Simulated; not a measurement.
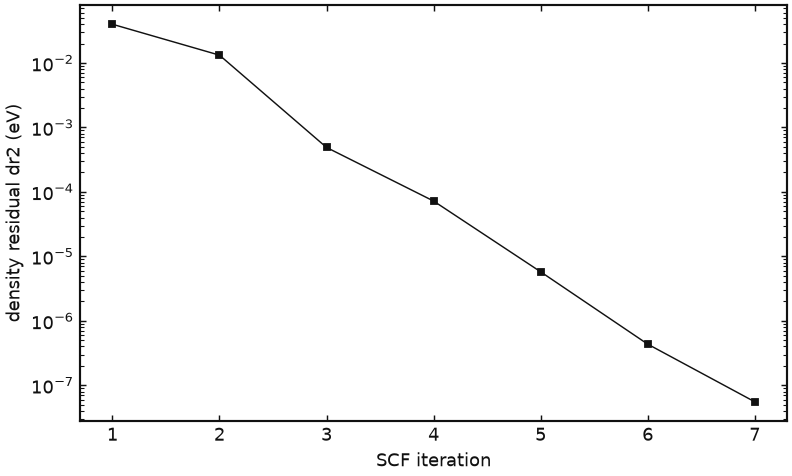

The plot shows the SCF iterations of a calculation: density residual dr2. The starting density is a sum of atomic densities corrected by a trained network.

ScB$_{2}$Sb$_{3}$ (6 atoms in the cell), run with an electronic-structure code.

```
crystal:
  lattice:
    - [3.3726429707, -4.983788366, 0.0]
    - [3.3726429707, 4.983788366, 0.0]
    - [0.0, 0.0, 3.4702814191]
  atoms:
    - { symbol: Sc, position: [0.5, 0.5, 0.0] }
    - { symbol: B, position: [0.2534446002, 0.7465553998, 0.0] }
    - { symbol: B, position: [0.7465553998, 0.2534446002, 0.0] }
    - { symbol: Sb, position: [0.0, 0.0, 0.0] }
    - { symbol: Sb, position: [0.5, 0.0, 0.5] }
    - { symbol: Sb, position: [0.0, 0.5, 0.5] }
basis:
  ecutwfc: 420
kpoints:
  mp_grid: { grid: [8, 8, 12] }
hamiltonian:
  xc: pbe
scf:
  occupations: { method: gaussian, width: 1.0 }
  max_iter: 50
output:
  forces: true
  eigenvalues: true
  stress: true
```

Run as:
```bash
dft run input.yaml --threads 1 --pin off --max-ram 2560MiB --backend cpu --events-out ev --progress --plain --runs-dir out
```

### Was self-consistency reached?

Converged, in 7 iterations. The residual falls at every step.

### What is the residual at the start and at the end?

It starts near 0.04 and ends near 6 × 10⁻⁸ eV.

### Is anything amiss with this input?

The input holds a fault (a smearing of electronvolts). The SCF closed all the same, which doesn't make the results meaningful for the real system.

The run behind this (6 atoms in its input) took 31 s (wall time) on one thread of Intel Xeon at 2.7 GHz, with a peak memory of 0.76 GiB. The host was shared, so the time is rough. The program was a development build.
